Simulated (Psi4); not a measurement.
# PH3 (phosphine) at B3LYP/aug-cc-pVTZ

Aim: the vertical singlet–triplet gap of PH3 (phosphine) at B3LYP/aug-cc-pVTZ, from 2 runs. 

Program for the calculation: Psi4 1.11.

2 further runs of the same task are left out: 2 set aside as unsound or not needed.

**Measured values to compare with.**

NIST CCCBDB quotes, for the gas: dipole moment 0.58 D.

The runs below are set against these values where they give the same quantity.

**1. Starting point**

The species is PH3 (4 atoms), meant as a singlet with charge 0. As SMILES, `P`. The shape is that of a PBE0-D4/def2-TZVP optimisation.

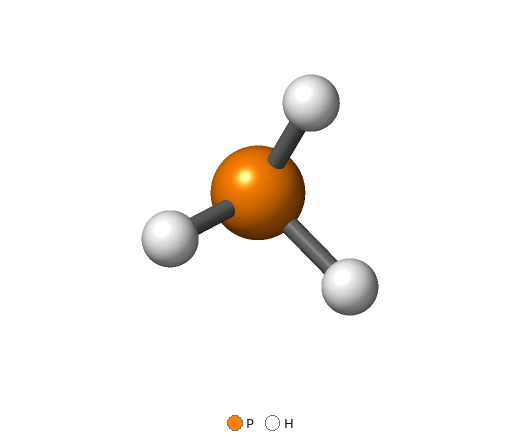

The structure, seen from a chosen angle (phosphorus orange, hydrogen white).

**2. Energy and gradient at B3LYP/aug-cc-pVTZ**

input.in

```
memory 1600 mb

molecule {
  0 1
  P      0.65384524    -0.61699558    -0.62890085
  H      1.19222821    -0.06425069     1.94074873
  H     -1.90011962    -1.25288842    -0.10809233
  H      0.05423514     1.93413469    -1.20356657
  units bohr
  symmetry c1
}

set globals {
  basis aug-cc-pVTZ
  puream true
  e_convergence 1e-09
  d_convergence 1e-08
  scf_type pk
  dft_radial_points 99
  dft_spherical_points 590
}

energy_value, wavefunction = gradient("b3lyp", return_wfn=True)
```

Run with:

```sh
$ psi4 input.in input.out -n 1
```

input.out:

```text
[...]
  Running in c1 symmetry.
[...]
  Nuclear repulsion =   17.542621848700300
[...]
  Multiplicity = 1
[...]
  Nalpha       = 9
  Nbeta        = 9
[...]
    Number of basis functions: 119
[...]
   @RKS iter   1:  -343.11896718194174   -2.34247e-01   2.98073e-03 DIIS/ADIIS
[...]
   @RKS iter   8:  -343.18053713292744   -2.27374e-12   2.93817e-09 DIIS
[...]
    Orbital Energies [Eh]
    ---------------------
    Doubly Occupied:
       1A    -77.089397     2A     -6.554475     3A     -4.716290
       4A     -4.716290     5A     -4.712316     6A     -0.649015
       7A     -0.388063     8A     -0.388029     9A     -0.282447
[...]
  @RKS Final Energy:  -343.18053713292744
   => Energetics <=
    Nuclear Repulsion Energy =             17.5426218487002998
    One-Electron Energy =                -508.4898842488937021
    Two-Electron Energy =                 167.3746422350063483
    DFT Exchange-Correlation Energy =     -19.6079169677403939
    Empirical Dispersion Energy =           0.0000000000000000
    VV10 Nonlocal Energy =                  0.0000000000000000
    Total Energy =                       -343.1805371329273839
[...]
 Multipole Moments:
 ------------------------------------------------------------------------------------
     Multipole            Electronic (a.u.)      Nuclear  (a.u.)        Total (a.u.)
 ------------------------------------------------------------------------------------
 L = 1.  Multiply by 2.5417464519 to convert [e a0] to [Debye]
 Dipole X            :          1.0832056           -1.2197313           -0.1365257
 Dipole Y            :         -1.0222018            1.1510724            0.1288706
 Dipole Z            :         -1.0421019            1.1733711            0.1312692
 Magnitude           :                                                    0.2290819
[...]
  -Total Gradient:
     Atom            X                  Y                   Z
    ------   -----------------  -----------------  -----------------
       1        0.000270732867    -0.000244190151    -0.000283962547
       2       -0.000561413110     0.000173362905    -0.000470813033
       3        0.000462163981     0.000559008218     0.000203367208
       4       -0.000171537760    -0.000488099119     0.000551184967
[...]
```

Wall time 40 s (1 thread of Intel Xeon Platinum 8259CL at 2.50GHz (Skylake/Cascade Lake), shared host); peak memory 0.9 GiB.

**3. The triplet: the energy at UB3LYP/aug-cc-pVTZ**

calc.dat

```
memory 1.6 GB

molecule mol {
  0 3
  P      0.346000    -0.326500    -0.332800
  H      0.630900    -0.034000     1.027000
  H     -1.005500    -0.663000    -0.057200
  H      0.028700     1.023500    -0.636900
  symmetry c1
  no_reorient
  no_com
}

set reference uks
set puream true
set e_convergence 1e-09
set d_convergence 1e-08
set scf_type pk
set dft_radial_points 99
set dft_spherical_points 590
set maxiter 100

e, wfn = energy("b3lyp/aug-cc-pVTZ", return_wfn=True)
print_variables()
```

Run with:

```sh
$ psi4 calc.dat calc.out -n 1
```

calc.out:

```text
[...]
  Running in c1 symmetry.
[...]
  Nuclear repulsion =   17.542621841641523
[...]
  Multiplicity = 3
[...]
  Nalpha       = 10
  Nbeta        = 8
[...]
    Number of basis functions: 119
[...]
   @UKS iter   1:  -342.90965078205915   -2.49305e-02   2.60934e-03 ADIIS/DIIS
[...]
   @UKS iter  21:  -342.96341962355376   -3.15481e-11   2.36976e-09 DIIS
[...]
   @S^2 Observed:                2.004861497E+00
[...]
    Orbital Energies [Eh]
    ---------------------
    Alpha Occupied:
       1A    -77.162288     2A     -6.620193     3A     -4.787851
       4A     -4.780925     5A     -4.778537     6A     -0.696313
       7A     -0.422297     8A     -0.422181     9A     -0.368682
      10A     -0.082937
    Alpha Virtual:
      11A     -0.027309    12A     -0.024186    13A      0.016714
      14A      0.019096    15A      0.028296    16A      0.064900
      17A      0.066963    18A      0.077843    19A      0.081017
      20A      0.083459    21A      0.091634    22A      0.181699
      23A      0.185432    24A      0.186613    25A      0.216845
[...]
  @UKS Final Energy:  -342.96341962355376
   => Energetics <=
    Nuclear Repulsion Energy =             17.5426218416415232
    One-Electron Energy =                -507.4003717389165331
    Two-Electron Energy =                 166.4828368636905793
    DFT Exchange-Correlation Energy =     -19.5885065899692989
    Empirical Dispersion Energy =           0.0000000000000000
    VV10 Nonlocal Energy =                  0.0000000000000000
    Total Energy =                       -342.9634196235537615
[...]
 Multipole Moments:
 ------------------------------------------------------------------------------------
     Multipole            Electronic (a.u.)      Nuclear  (a.u.)        Total (a.u.)
 ------------------------------------------------------------------------------------
 L = 1.  Multiply by 2.5417464519 to convert [e a0] to [Debye]
 Dipole X            :         -9.2255931            9.1540223           -0.0715708
 Dipole Y            :          8.6683507           -8.6379381            0.0304125
 Dipole Z            :          8.8950729           -8.8044230            0.0906499
 Magnitude           :                                                    0.1194350
[...]
```

It took 61 s on 1 thread of Intel Xeon Platinum 8259CL at 2.50GHz (Skylake/Cascade Lake), shared host; peak memory 0.9 GiB.

**4. What came out**

Level: B3LYP/aug-cc-pVTZ.

| quantity | value |
| --- | --- |
| singlet: total energy | -343.18054 Eh |
| singlet: dipole moment | 0.58 D |
| singlet: HOMO energy | -7.69 eV |
| singlet: LUMO energy | -0.44 eV |
| singlet: HOMO–LUMO gap | 7.25 eV |
| singlet: largest force on an atom | 0.039 eV/Å |
| triplet: total energy | -342.96342 Eh |
| triplet: dipole moment | 0.30 D |
| triplet: HOMO energy (highest over α and β) | -2.26 eV |
| triplet: ⟨S²⟩ | 2.005 |
| vertical energy of the triplet above the singlet | 5.908 eV |

**Reading.** At this shape the triplet lies 5.91 eV (136 kcal/mol) above the singlet. At B3LYP/aug-cc-pVTZ: The measured dipole moment is 0.58 D (NIST CCCBDB); the computed value is within 0.01 D.
